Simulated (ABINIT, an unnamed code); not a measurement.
# AlAs (F-43m): third-order response, part 2 of 3

Wanted: vibrational spectra of AlAs (F-43m) from linear and non-linear response.

ABINIT 10.8.3; DFT LDA, scalar-relativistic, plane waves, PseudoDojo norm-conserving pseudopotentials.

So far. Step 3 (Ground state): The cell stands at -11 GPa: the relaxation ran with a smoothed cutoff, and the difference is a stress of the finite basis. A stress of this size shows a cutoff too low for these files. The relaxed cell has a = 5.627 Å (conventional setting).

## 6. Modes with the sum rule

anaddb reads the merged derivatives, imposes the acoustic sum rule and charge neutrality, and adds the LO-TO term along chosen directions.

Contents of anaddb.abi:

```
ddb_filepath "gamma_DDB"
output_file "anaddb.abo"
outdata_prefix "anaddb"
asr 1
chneut 1
enunit 2
eivec 1
nph1l 1
qph1l 0.0 0.0 0.0 1.0
dieflag 1
nph2l 3
qph2l 
    1.0 0.0 0.0 0.0
    0.0 0.0 1.0 0.0
    1.0 1.0 1.0 0.0
nlflag 1
ramansr 1
alphon 1
prtmbm 1
```

Contents of mrgddb.in:

```
gamma_DDB
merged
3
dfpt_gammao_DS2_DDB
dfpt_gammao_DS3_DDB
gso_DDB
```

Started as:

```console
mrgddb < mrgddb.in > mrgddb.log
OMP_NUM_THREADS=1 anaddb anaddb.abi > anaddb.log
```

anaddb.abo, the main output file:

```text
[banners, grids, parts of the stress and lines that vanish by symmetry left out]
-outvars_anaddb: echo values of input variables ----------------------

 Flags :
[...]
Dielectric Tensor and Effective Charges
[...]
Effective charge tensors after
[...]
1          1       -0.000000001       -0.000000000       -0.000000000
[...]
1          2        0.000000001       -0.000000001       -0.112685461
[...]
1          3       -0.000000001       -0.112685461       -0.000000001
[...]
2          1        0.000000001        0.000000000        0.000000000
[...]
2          2       -0.000000001        0.000000001        0.112685461
[...]
2          3        0.000000001        0.112685461        0.000000001
[...]
Phonon wavevector (reduced coordinates) :  0.00000  0.00000  0.00000
 Phonon energies in Hartree :
[...]
Phonon energies in meV     :
-  0.000000E+00  0.000000E+00  0.000000E+00  4.443691E+01  4.443691E+01
-  4.443691E+01
 Phonon frequencies in cm-1    :
-  0.000000E+00  0.000000E+00  0.000000E+00  3.584078E+02  3.584078E+02
-  3.584078E+02
 Phonon frequencies in Thz     :
-  0.000000E+00  0.000000E+00  0.000000E+00  1.074480E+01  1.074480E+01
-  1.074480E+01
 Phonon energies in Kelvin  :
-  0.000000E+00  0.000000E+00  0.000000E+00  5.156689E+02  5.156689E+02
-  5.156689E+02
[...]
-  1  0.00000000E+00  0.00000000E+00 -2.32020414E-03
-     0.00000000E+00  0.00000000E+00  0.00000000E+00
-  2  0.00000000E+00  0.00000000E+00 -2.32020408E-03
-     0.00000000E+00  0.00000000E+00  0.00000000E+00
[...]
-  1  0.00000000E+00 -2.32020414E-03  0.00000000E+00
-     0.00000000E+00  0.00000000E+00  0.00000000E+00
-  2  0.00000000E+00 -2.32020408E-03  0.00000000E+00
-     0.00000000E+00  0.00000000E+00  0.00000000E+00
[...]
-  1  2.32020414E-03  0.00000000E+00  0.00000000E+00
-     0.00000000E+00  0.00000000E+00  0.00000000E+00
-  2  2.32020408E-03  0.00000000E+00  0.00000000E+00
-     0.00000000E+00  0.00000000E+00  0.00000000E+00
[...]
-  1  0.00000000E+00 -2.26101960E-07 -3.86630686E-03
-     0.00000000E+00  0.00000000E+00  0.00000000E+00
-  2  0.00000000E+00  0.00000000E+00  1.39237451E-03
-     0.00000000E+00  0.00000000E+00  0.00000000E+00
[...]
-  1  0.00000000E+00  3.86630686E-03 -2.26100712E-07
-     0.00000000E+00  0.00000000E+00  0.00000000E+00
-  2  0.00000000E+00 -1.39237451E-03  0.00000000E+00
-     0.00000000E+00  0.00000000E+00  0.00000000E+00
[...]
-  1  3.86630686E-03  0.00000000E+00  0.00000000E+00
-     0.00000000E+00  0.00000000E+00  0.00000000E+00
-  2 -1.39237451E-03  0.00000000E+00  0.00000000E+00
-     0.00000000E+00  0.00000000E+00  0.00000000E+00
[...]
-     1          0.000000    -0.000000    -0.000000     0.000000
-     2          0.000000    -0.000000     0.000000     0.000000
-     3          0.000000    -0.000000    -0.000000     0.000000
-     4         -0.000000    -0.000000    -2.760560     2.760560
-     5         -0.000000     2.760560    -0.000000     2.760560
-     6          2.760560     0.000000     0.000000     2.760560
[...]
-   1     Real    0.0000E+00  0.0000E+00  0.0000E+00  0.0000E+00  0.0000E+00  0.0000E+00  0.0000E+00
[...]
-   2     Real    0.0000E+00  0.0000E+00  0.0000E+00  0.0000E+00  0.0000E+00  0.0000E+00  0.0000E+00
[...]
-   3     Real    0.0000E+00  0.0000E+00  0.0000E+00  0.0000E+00  0.0000E+00  0.0000E+00  0.0000E+00
[...]
-   4     Real    0.0000E+00  0.0000E+00  1.2869E-04  0.0000E+00  0.0000E+00  0.0000E+00  1.2869E-04
[...]
-   5     Real    0.0000E+00  1.2869E-04  0.0000E+00  0.0000E+00  0.0000E+00  0.0000E+00  1.2869E-04
[...]
-   6     Real    1.2869E-04  0.0000E+00  0.0000E+00  0.0000E+00  0.0000E+00  0.0000E+00  1.2869E-04
[...]
-         0.000000000       0.000000000       0.000000000
-         0.000000000       0.000000000       0.000000000
[...]
Phonon at Gamma, with non-analyticity in the
[...]
Phonon energies in Hartree :
[...]
Phonon energies in meV     :
-  0.000000E+00  0.000000E+00  0.000000E+00  4.443691E+01  4.443691E+01
-  4.872942E+01
 Phonon frequencies in cm-1    :
-  0.000000E+00  0.000000E+00  0.000000E+00  3.584078E+02  3.584078E+02
-  3.930293E+02
 Phonon frequencies in Thz     :
-  0.000000E+00  0.000000E+00  0.000000E+00  1.074480E+01  1.074480E+01
-  1.178272E+01
 Phonon energies in Kelvin  :
-  0.000000E+00  0.000000E+00  0.000000E+00  5.156689E+02  5.156689E+02
-  5.654814E+02
[...]
-  1  0.00000000E+00  0.00000000E+00 -2.32020414E-03
[...]
-  2  0.00000000E+00  0.00000000E+00 -2.32020408E-03
[...]
Phonon at Gamma, with non-analyticity in the
[...]
Phonon energies in Hartree :
[...]
Phonon energies in meV     :
-  0.000000E+00  0.000000E+00  0.000000E+00  4.443691E+01  4.443691E+01
-  4.872942E+01
 Phonon frequencies in cm-1    :
-  0.000000E+00  0.000000E+00  0.000000E+00  3.584078E+02  3.584078E+02
-  3.930293E+02
 Phonon frequencies in Thz     :
-  0.000000E+00  0.000000E+00  0.000000E+00  1.074480E+01  1.074480E+01
-  1.178272E+01
 Phonon energies in Kelvin  :
-  0.000000E+00  0.000000E+00  0.000000E+00  5.156689E+02  5.156689E+02
-  5.654814E+02
[...]
Phonon at Gamma, with non-analyticity in the
[...]
Phonon energies in Hartree :
[...]
Phonon energies in meV     :
-  0.000000E+00  0.000000E+00  0.000000E+00  4.443691E+01  4.443691E+01
-  4.872942E+01
 Phonon frequencies in cm-1    :
-  0.000000E+00  0.000000E+00  0.000000E+00  3.584078E+02  3.584078E+02
-  3.930293E+02
 Phonon frequencies in Thz     :
-  0.000000E+00  0.000000E+00  0.000000E+00  1.074480E+01  1.074480E+01
-  1.178272E+01
 Phonon energies in Kelvin  :
-  0.000000E+00  0.000000E+00  0.000000E+00  5.156689E+02  5.156689E+02
-  5.654814E+02
[...]
-  1  0.00000000E+00 -2.32020414E-03  0.00000000E+00
[...]
-  2  0.00000000E+00 -2.32020408E-03  0.00000000E+00
[...]
-  1  2.32020414E-03  0.00000000E+00  0.00000000E+00
[...]
-  2  2.32020408E-03  0.00000000E+00  0.00000000E+00
[...]
-  1  5.69144217E-04  2.40452077E-03 -2.97366499E-03
[...]
-  2 -2.04966115E-04 -8.65940947E-04  1.07090706E-03
[...]
-  1  3.10509700E-03 -2.04544185E-03 -1.05965515E-03
[...]
-  2 -1.11823972E-03  7.36625723E-04  3.81613997E-04
[...]
-        -0.000000000       0.000000000      -0.000000000
-        -0.000000000      -0.000000000       0.000000000
[...]
-         0.000000000       0.007900824      -0.006388647
-         0.007900824      -0.000000000      -0.001512177
-        -0.006388647      -0.001512177       0.000000000
[...]
-        -0.000000000       0.002815431       0.005434599
-         0.002815431       0.000000000      -0.008250030
-         0.005434599      -0.008250030       0.000000000
[...]
Direction                     Dielectric constant
[...]
0.00000   0.00000   1.00000     11.98172598
   1.00000   1.00000   1.00000     11.98172598
-
```

Numbers from this step:

| Quantity | Value |
| --- | --- |
| mean static dielectric constant | 11.98 |
| highest mode moved by the LO-TO term | 393.0 cm⁻¹ |

No LO-TO term; unit eigenvectors of the mass-weighted matrix, from anaddb's displacements. The modes at Γ (shares of kinetic energy by element, %):

```csv
mode,frequency (cm⁻¹),symmetry,Al %,As %
1,0.0,acoustic,26,74
2,0.0,acoustic,26,74
3,0.0,acoustic,26,74
4,358.4,T2,74,26
5,358.4,T2,74,26
6,358.4,T2,74,26
```

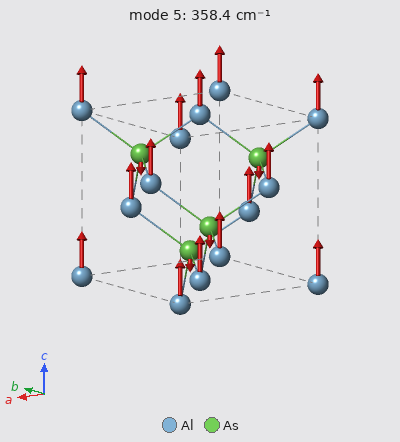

Displacement patterns of mode 5 at Γ; arrows are exaggerated. Bonds to atoms that aren't drawn are left out. Some periodic images of atoms are drawn too.

Trace of the oscillator strength, degenerate modes summed. Infrared lines, with heights relative to the strongest:

```csv
position (cm⁻¹),lines merged,"IR intensity, relative"
358,3,100
```

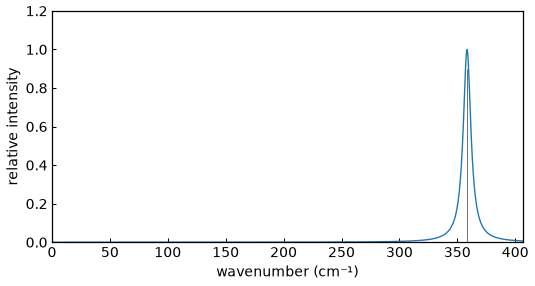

The infrared spectrum, broadened with Lorentzians of width 8 cm⁻¹; bars mark the lines.

From anaddb's Raman susceptibilities, degenerate modes summed; transverse modes, the longitudinal lines of polar modes are not listed. Lines of the Raman spectrum (strongest = 100):

```csv
position (cm⁻¹),lines merged,"Raman activity (Å⁴/amu), powder, relative"
358,3,100
```

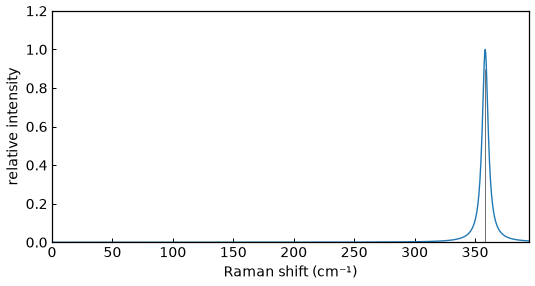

The Raman spectrum, broadened with Lorentzians of width 6 cm⁻¹; bars mark the lines.

Static dielectric tensor (ions relaxed, fixed cell):

```
11.98  0.00  0.00
 0.00 11.98  0.00
 0.00  0.00 11.98
```

Non-linear optical d (pm/V). Tensor:

```csv
field along,xx,yy,zz,yz,xz,xy
x,0,0,0,34.3,0,0
y,0,0,0,0,34.3,0
z,0,0,0,0,0,34.3
```

Before neutrality was imposed the Born charges missed it by 0.082 e, so ε₀, the LO modes and the intensities above are not converged in mesh or cutoff.

(Continued in part 3 of 3.)

[Host names and launcher messages were left out of these logs when they were recorded.]

[Logs are printed without paths, hosts, clocks, repeated set-up lines and the standing remarks that a program may print on its own settings, such as how far it seeks lower states.]

[Hosts, paths, dates, database ids (printed as entryN), source tags and the programs' standing remarks are cut or masked in the printed files.]
